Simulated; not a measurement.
# Atomic motion in the optical modes of Be₂B

Be₂B, cubic, space group Fm3̄m (No. 225), with a = 4.553 Å. The arrows show how the atoms move in one of the vibrations at the zone centre; half a period later all arrows turn round. Modes computed with PBEsol by linear response (a plane-wave cutoff of 420 eV and 16 × 16 × 16 k-points), at the computed lattice constants.

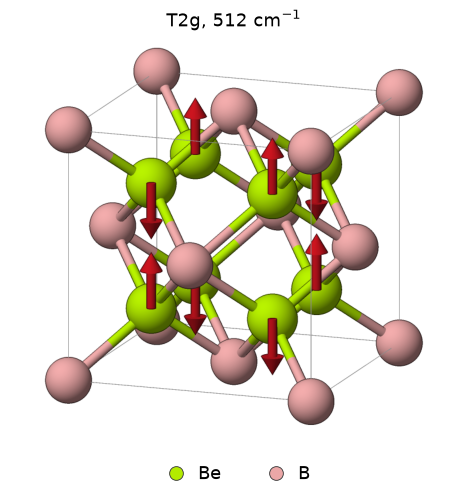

The T2g mode at 512 cm⁻¹ is threefold, so the motion can also point elsewhere; in it only Be atoms move.

The run (DFPT phonons, PBEsol, Be2B, 3 atoms, k-mesh 16×16×16, cutoff 420 eV) took 3.2 s on 4 threads of AMD EPYC 7R13 (Zen 3), shared host.
